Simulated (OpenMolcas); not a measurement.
## Mn⁴⁺: multiconfigurational calculation

System: Mn⁴⁺, among 4 point charges of −2 e at 1.86 Å, tetrahedron (Td), whose field is part of the energies.
Method: state-averaged CASSCF, active space 3 electrons in the shell 3d, basis ANO-RCC-VDZP, DKH2 scalar Hamiltonian, spin-orbit coupling by RASSI with atomic mean-field integrals (OpenMolcas).

The input:
```
&GATEWAY
Coord
1

Mn 0.0 0.0 0.0
Basis=ANO-RCC-VDZP
Group=NoSym
NoMove
AngMom=0.0 0.0 0.0
AMFI
XField
4 Angstrom 0
1.073872 1.073872 1.073872 -2.000000
1.073872 -1.073872 -1.073872 -2.000000
-1.073872 1.073872 -1.073872 -2.000000
-1.073872 -1.073872 1.073872 -2.000000
&SEWARD
&RASSCF
FileOrb=start.orb
Symmetry=1
Spin=4
nActEl=3 0 0
Inactive=9
Ras2=5
CIRoot=10 10 1
SDav=10
CIMx=300
Iter=120 100
PrWF=0.3
OrbListing=Nothing
MaxOrb=0
>>> COPY $Project.JobIph JOB001
&RASSCF
FileOrb=start.orb
Symmetry=1
Spin=2
nActEl=3 0 0
Inactive=9
Ras2=5
CIRoot=40 40 1
SDav=40
CIMx=300
Iter=120 100
PrWF=0.3
OrbListing=Nothing
MaxOrb=0
>>> COPY $Project.JobIph JOB002
&RASSI
NrOfJobIphs=2 10 40
1 2 3 4 5 6 7 8 9 10
1 2 3 4 5 6 7 8 9 10 11 12 13 14 15 16 17 18 19 20 21 22 23 24 25 26 27
28 29 30 31 32 33 34 35 36 37 38 39 40
IphNames
JOB001
JOB002
EJob
SpinOrbit
DIPRint=1.0
SOCoupling=1000.0
Subsets=2
Property=9
'ANGMOM' 1 'ANGMOM' 2 'ANGMOM' 3 'MLTPL  1' 1 'MLTPL  1' 2 'MLTPL  1' 3
'AMFI' 1 'AMFI' 2 'AMFI' 3
SOProperty=3
'ANGMOM' 1 'ANGMOM' 2 'ANGMOM' 3
```

The file start.orb holds starting orbitals from an earlier step. A driver script formed the levels outside the program, from RASSI's spin-orbit matrix and the active-space energies, averaged over the components of each term or state.

Hardware: 1 thread of Arm Neoverse V2, 24 GiB of memory available, shared host.

Launched with:
```bash
OMP_NUM_THREADS=1 MOLCAS_MEM=1689 MOLCAS_PROJECT=a pymolcas a.inp > a.log  # once for each step of the input, in one work folder
```

Log (extracts):
```
--- SEWARD ---
Basis set label: MN.ANO-RCC...5S4P2D1F.

      Electronic valence basis set:
      ------------------
      Associated Effective Charge  25.000000 au
      Associated Actual Charge     25.000000 au
      Nuclear Model: Point charge

      Shell  nPrim  nBasis  Cartesian Spherical Contaminant
         s      21       5        X
         p      15       4        X
         d      10       2                 X
         f       6       1                 X
                  Relativistic Douglas-Kroll-Hess integrals:
                    - DKH order of Hamiltonian: 2
                    - DKH order of Properties : 0
                  Atomic mean-field integrals
--- RASSCF ---
Wave function specifications:
      -----------------------------

      Number of closed shell electrons          18
      Number of electrons in active shells       3
      Max number of holes in RAS1 space          0
      Max nr of electrons in RAS3 space          0
      Number of inactive orbitals                9
      Number of active orbitals                  5
      Number of secondary orbitals              20
      Spin quantum number                      1.5
      State symmetry                             1
Orbital specifications:
      -----------------------

      Symmetry species                           1
                                                 a
      Frozen orbitals                            0
      Inactive orbitals                          9
      Active orbitals                            5
      RAS1 orbitals                              0
      RAS2 orbitals                              5
      RAS3 orbitals                              0
      Secondary orbitals                        20
      Deleted orbitals                           0
      Number of basis functions                 34
      Number of CSFs                            10
      Number of root(s) required                10
      Iter CI   SX   CI       RASSCF       Energy    max ROT     max BLB   max BLB  Level Ln srch  Step   QN
          iter iter root      energy       change     param      element    value   shift minimum  type update
 Nr of preliminary CI iterations:   1
      Total energies have been shifted. Add                -1000.00 au
        1   1    7    0  -162.22377411    0.00E+00  -2.34E-01*   8  21 1 -5.90E-01*  0.00   0.00    SX    NO
        2   1    7    0  -162.61656396   -3.93E-01*  3.97E-02    7  20 1  2.08E-01*  0.00   0.00    SX    NO
        3   1    6    0  -162.62955220   -1.30E-02*  2.70E-02    8  21 1 -4.38E-02*  0.00   0.00    SX    NO
        4   1    6    0  -162.63152664   -1.97E-03* -1.19E-02    9  22 1  2.43E-02*  0.00   0.00    SX    NO
        5   1    6    0  -162.63194014   -4.13E-04* -3.79E-03    9  22 1 -1.11E-02*  0.00   0.67    QN   YES
        6   1    5    0  -162.63208130   -1.41E-04*  2.11E-04    9  22 1 -3.55E-04*  0.00   1.03    QN   YES
        7   1    4    0  -162.63208151   -2.07E-07*  9.39E-05    9  22 1  6.84E-05   0.00   0.80    QN   YES
        8   1    4    0  -162.63208153   -2.16E-08*  7.02E-06    9  10 1  9.64E-06   0.00   0.96    QN   YES
        9   1    3    0  -162.63208153   -2.62E-10   1.09E-06    9  10 1  3.16E-06   0.00   1.10    QN   YES
      Convergence after  9 iterations
       10   1    3    0  -162.63208153   -1.27E-11   1.09E-06    7  11 1  3.93E-07   0.00   1.10    QN   YES
      Natural orbitals and occupation numbers for root  1
      sym 1:   0.923206   0.076794   1.000000   0.076794   0.923206
      Natural orbitals and occupation numbers for root  2
      sym 1:   0.076804   0.076804   0.923196   0.923196   1.000000
      Natural orbitals and occupation numbers for root  3
      sym 1:   0.177807   0.822193   0.822193   0.177807   1.000000
::    RASSCF root number  1 Total energy:  -1162.66359954
::    RASSCF root number  2 Total energy:  -1162.66359954
::    RASSCF root number  3 Total energy:  -1162.66359954
::    RASSCF root number  4 Total energy:  -1162.65805023
::    RASSCF root number  5 Total energy:  -1162.65805023
::    RASSCF root number  6 Total energy:  -1162.65805023
::    RASSCF root number  7 Total energy:  -1162.65116435
::    RASSCF root number  8 Total energy:  -1162.56823387
::    RASSCF root number  9 Total energy:  -1162.56823387
::    RASSCF root number 10 Total energy:  -1162.56823387
--- RASSCF ---
Wave function specifications:
      -----------------------------

      Number of closed shell electrons          18
      Number of electrons in active shells       3
      Max number of holes in RAS1 space          0
      Max nr of electrons in RAS3 space          0
      Number of inactive orbitals                9
      Number of active orbitals                  5
      Number of secondary orbitals              20
      Spin quantum number                      0.5
      State symmetry                             1
Orbital specifications:
      -----------------------

      Symmetry species                           1
                                                 a
      Frozen orbitals                            0
      Inactive orbitals                          9
      Active orbitals                            5
      RAS1 orbitals                              0
      RAS2 orbitals                              5
      RAS3 orbitals                              0
      Secondary orbitals                        20
      Deleted orbitals                           0
      Number of basis functions                 34
      Number of CSFs                            40
      Number of root(s) required                40
      Iter CI   SX   CI       RASSCF       Energy    max ROT     max BLB   max BLB  Level Ln srch  Step   QN
          iter iter root      energy       change     param      element    value   shift minimum  type update
 Nr of preliminary CI iterations:   1
      Total energies have been shifted. Add                -1000.00 au
        1   1    5    0  -162.49881144    0.00E+00   1.57E-02   14  27 1 -1.24E-02*  0.00   0.00    SX    NO
        2   1    6    0  -162.49947541   -6.64E-04* -4.89E-03    7  21 1 -1.20E-02*  0.00   0.00    SX    NO
        3   1    5    0  -162.49955853   -8.31E-05*  2.39E-03    7  21 1  4.80E-03*  0.00   0.00    SX    NO
        4   1    5    0  -162.49957621   -1.77E-05* -1.10E-03    7  21 1 -2.28E-03*  0.00   0.00    SX    NO
        5   1    5    0  -162.49958016   -3.95E-06*  3.48E-04    7  21 1  1.07E-03*  0.00   0.68    QN   YES
        6   1    4    0  -162.49958129   -1.14E-06* -6.15E-06    7  21 1  4.44E-06   0.00   1.00    QN   YES
        7   1    3    0  -162.49958129   -6.32E-11   1.60E-06   11  17 1  1.06E-06   0.00   0.77    QN   YES
      Convergence after  7 iterations
        8   1    3    0  -162.49958129   -3.41E-12   1.60E-06    9  11 1 -2.09E-07   0.00   0.77    QN   YES
      Natural orbitals and occupation numbers for root  1
      sym 1:   0.391645   0.292155   1.215132   0.368869   0.732200
      Natural orbitals and occupation numbers for root  2
      sym 1:   0.310135   0.409624   0.732200   0.332910   1.215132
      Natural orbitals and occupation numbers for root  3
      sym 1:   0.489266   0.533617   0.705395   0.468725   0.802996
::    RASSCF root number  1 Total energy:  -1162.56902260
::    RASSCF root number  2 Total energy:  -1162.56902260
::    RASSCF root number  3 Total energy:  -1162.56830601
::    RASSCF root number  4 Total energy:  -1162.56830601
::    RASSCF root number  5 Total energy:  -1162.56830601
::    RASSCF root number  6 Total energy:  -1162.56673347
::    RASSCF root number  7 Total energy:  -1162.56673347
::    RASSCF root number  8 Total energy:  -1162.56673347
::    RASSCF root number  9 Total energy:  -1162.56493631
::    RASSCF root number 10 Total energy:  -1162.53945872
::    RASSCF root number 11 Total energy:  -1162.53945872
::    RASSCF root number 12 Total energy:  -1162.53945872
::    RASSCF root number 13 Total energy:  -1162.53754626
::    RASSCF root number 14 Total energy:  -1162.53754626
::    RASSCF root number 15 Total energy:  -1162.53754626
::    RASSCF root number 16 Total energy:  -1162.53658835
::    RASSCF root number 17 Total energy:  -1162.53658835
::    RASSCF root number 18 Total energy:  -1162.53658835
::    RASSCF root number 19 Total energy:  -1162.53631112
::    RASSCF root number 20 Total energy:  -1162.53631112
::    RASSCF root number 21 Total energy:  -1162.53143218
::    RASSCF root number 22 Total energy:  -1162.53143218
::    RASSCF root number 23 Total energy:  -1162.53143218
::    RASSCF root number 24 Total energy:  -1162.52508723
::    RASSCF root number 25 Total energy:  -1162.52508723
::    RASSCF root number 26 Total energy:  -1162.52377929
::    RASSCF root number 27 Total energy:  -1162.52377929
::    RASSCF root number 28 Total energy:  -1162.52377929
::    RASSCF root number 29 Total energy:  -1162.44682573
::    RASSCF root number 30 Total energy:  -1162.44682573
--- RASSI ---
SPIN-FREE ENERGIES:
  (Shifted by EMIN (a.u.) =      -1162.6635995426)

 SF State       Relative EMIN(au)   Rel lowest level(eV)    D:o, cm**(-1)      L_eff

     1             0.0000000000        0.0000000000              0.0000         3.0
     2             0.0000000000        0.0000000000              0.0000         3.0
     3             0.0000000000        0.0000000000              0.0000         3.0
     4             0.0055493138        0.1510045199           1217.9336         3.0
     5             0.0055493138        0.1510045199           1217.9336         3.0
     6             0.0055493138        0.1510045199           1217.9336         3.0
     7             0.0124351970        0.3383789481           2729.2103         3.0
    11             0.0945769463        2.5735698169          20757.2404         4.0
    12             0.0945769463        2.5735698169          20757.2404         4.0
    13             0.0952935359        2.5930692120          20914.5137         4.0
    14             0.0952935359        2.5930692120          20914.5137         4.0
    15             0.0952935359        2.5930692120          20914.5137         4.0
    10             0.0953656714        2.5950321185          20930.3456         1.0
     8             0.0953656714        2.5950321185          20930.3456         1.0
     9             0.0953656714        2.5950321185          20930.3456         1.0
    16             0.0968660757        2.6358601998          21259.6463         4.0
    17             0.0968660757        2.6358601998          21259.6463         4.0
    18             0.0968660757        2.6358601998          21259.6463         4.0
    19             0.0986632282        2.6847632114          21654.0756         4.0
    20             0.1241408212        3.3780438339          27245.7610         3.0
    21             0.1241408212        3.3780438339          27245.7610         3.0
    22             0.1241408212        3.3780438339          27245.7610         3.0
    23             0.1260532832        3.4300845766          27665.4979         5.0
    24             0.1260532832        3.4300845766          27665.4979         5.0
    25             0.1260532832        3.4300845766          27665.4979         5.0
    26             0.1270111921        3.4561506070          27875.7346         4.8
    27             0.1270111921        3.4561506070          27875.7346         4.8
    28             0.1270111921        3.4561506070          27875.7346         4.8
    29             0.1272884236        3.4636944591          27936.5798         4.9
    30             0.1272884236        3.4636944591          27936.5798         4.9
    31             0.1321673645        3.5964572050          29007.3836         4.0
    32             0.1321673645        3.5964572050          29007.3836         4.0
    33             0.1321673645        3.5964572050          29007.3836         4.0
    34             0.1385123090        3.7691119396          30399.9380         2.1
    35             0.1385123090        3.7691119396          30399.9380         2.1
    36             0.1398202575        3.8047030310          30686.9995         2.4
    37             0.1398202575        3.8047030310          30686.9995         2.4
    38             0.1398202575        3.8047030310          30686.9995         2.4
    39             0.2167738089        5.8987158430          47576.3518         3.0
    40             0.2167738089        5.8987158430          47576.3518         3.0
Eigenvalues of complex Hamiltonian:
   -----------------------------------
  (Shifted by EMIN (a.u.) =      -1162.6635995426)

 SO State       Relative EMIN(au)   Rel lowest level(eV)    D:o, cm**(-1)     J-value

     1            -0.0024640003        0.0000000000              0.0000         1.5
     2            -0.0024640003        0.0000000000              0.0000         1.8
     3            -0.0024640003        0.0000000000              0.0000         1.6
     4            -0.0024640003        0.0000000000              0.0000         1.7
     5            -0.0016976633        0.0208530923            168.1915         2.2
     6            -0.0016976633        0.0208530923            168.1915         2.2
     7             0.0002392314        0.0735586824            593.2908         2.6
     8             0.0002392314        0.0735586824            593.2908         2.6
     9             0.0002392314        0.0735586824            593.2908         2.7
    10             0.0002392314        0.0735586824            593.2908         2.7
    11             0.0020618210        0.1231538709            993.3030         3.3
    12             0.0020618210        0.1231538709            993.3030         3.3
    13             0.0048825376        0.1999094785           1612.3787         2.6
    14             0.0048825376        0.1999094785           1612.3787         2.6
    15             0.0049302904        0.2012088998           1622.8592         2.6
    16             0.0049302904        0.2012088998           1622.8592         2.6
    17             0.0049302904        0.2012088998           1622.8592         2.6
    18             0.0049302904        0.2012088998           1622.8592         2.5
    19             0.0062813665        0.2379735530           1919.3861         3.1
    20             0.0062813665        0.2379735530           1919.3861         3.1
    21             0.0069145282        0.2552027608           2058.3491         3.0
    22             0.0069145282        0.2552027608           2058.3491         3.1
    23             0.0069145282        0.2552027608           2058.3491         3.6
    24             0.0069145282        0.2552027608           2058.3491         3.7
    25             0.0131648459        0.4252825702           3430.1353         2.9
    26             0.0131648459        0.4252825702           3430.1353         3.5
    27             0.0131648459        0.4252825702           3430.1353         3.5
    28             0.0131648459        0.4252825702           3430.1353         2.9
    29             0.0935552745        2.6128175721          21073.7949         0.4
    30             0.0935552745        2.6128175721          21073.7949         0.4
    31             0.0935780777        2.6134380792          21078.7997         2.8
    32             0.0935780777        2.6134380792          21078.7997         2.8
    33             0.0935780777        2.6134380792          21078.7997         3.0
    34             0.0935780777        2.6134380792          21078.7997         3.0
    35             0.0938317060        2.6203396568          21134.4646         2.8
    36             0.0938317060        2.6203396568          21134.4646         2.8
    37             0.0942543611        2.6318406884          21227.2267         1.3
    38             0.0942543611        2.6318406884          21227.2267         1.4
    39             0.0942543611        2.6318406884          21227.2267         1.0
    40             0.0942543611        2.6318406884          21227.2267         1.2
    41             0.0957781423        2.6733048885          21561.6580         3.0
Weights of the five most important spin-orbit-free states for each spin-orbit state.

 SO State  Total energy (au)           Spin-free states, spin, and weights
 -------------------------------------------------------------------------------------------------------
    1        -0.002464       3 1.5  0.5422    2 1.5  0.1778    1 1.5  0.1723    5 1.5  0.0425    4 1.5  0.0395
    2        -0.002464       3 1.5  0.4114    1 1.5  0.3534    2 1.5  0.1276    5 1.5  0.0455    6 1.5  0.0334
    3        -0.002464       2 1.5  0.4424    1 1.5  0.3011    3 1.5  0.1489    6 1.5  0.0457    4 1.5  0.0338
    4        -0.002464       2 1.5  0.4420    1 1.5  0.3630    3 1.5  0.0873    4 1.5  0.0407    6 1.5  0.0380
    5        -0.001698       2 1.5  0.3236    1 1.5  0.3236    3 1.5  0.3236    4 1.5  0.0096    6 1.5  0.0096
    6        -0.001698       3 1.5  0.3236    1 1.5  0.3236    2 1.5  0.3236    5 1.5  0.0096    6 1.5  0.0096
    7         0.000239       3 1.5  0.5344    1 1.5  0.2390    2 1.5  0.1116    4 1.5  0.0408    5 1.5  0.0405
    8         0.000239       2 1.5  0.4795    3 1.5  0.2739    1 1.5  0.1316    4 1.5  0.0454    6 1.5  0.0338
    9         0.000239       2 1.5  0.4937    1 1.5  0.3279    3 1.5  0.0634    6 1.5  0.0443    5 1.5  0.0350
   10         0.000239       1 1.5  0.4815    3 1.5  0.3083    2 1.5  0.0952    5 1.5  0.0413    6 1.5  0.0406
   11         0.002062       2 1.5  0.3103    1 1.5  0.3103    3 1.5  0.3103    4 1.5  0.0228    5 1.5  0.0228
   12         0.002062       1 1.5  0.3103    2 1.5  0.3103    3 1.5  0.3103    5 1.5  0.0228    6 1.5  0.0228
```

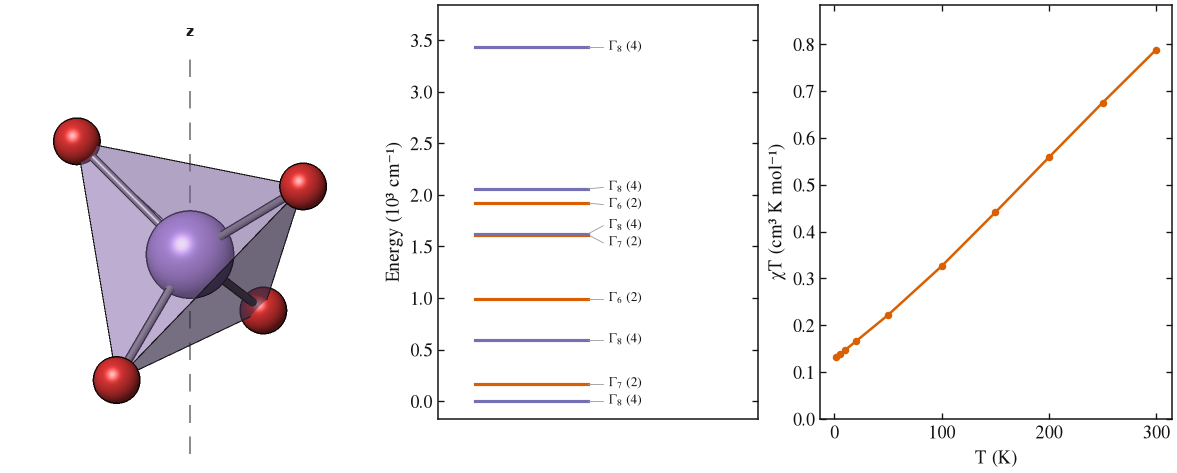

*Mn⁴⁺ (3d³) among 4 point charges of −2 e at 1.86 Å, arranged as: tetrahedron (Td), with its levels and susceptibility. Labels give the representation in O, Td, D4 or D3 as the site allows (double group for half-integer spin) where it could be assigned and, in brackets, the degeneracy; spin-free states, where drawn, share the zero of the spin-orbit levels. Powder susceptibility by Van Vleck's formula.*

The ground level is Γ₈, 4-fold degenerate, 100 % from states of spin multiplicity 4. The next level lies at 168 cm⁻¹ (Γ₇). χT is 0.132 cm³ K mol⁻¹ at 2 K and 0.788 at 300 K, an effective moment of 2.51 μB.

Results in brief:

| quantity | value |
| --- | --- |
| outcome | converged |
| energy of the lowest spin-free term | −1162.66360 hartree |
| energy of the lowest spin-orbit level | −1162.66606 hartree |
| largest spread among components of a term | 0.0 cm⁻¹ |
| wall time | 9 s |

Remarks:

Without dynamic correlation the splittings between terms come out too large, often by 20 to 50 %. Caveats: point charges lack covalency, field too small at true ligand charges.
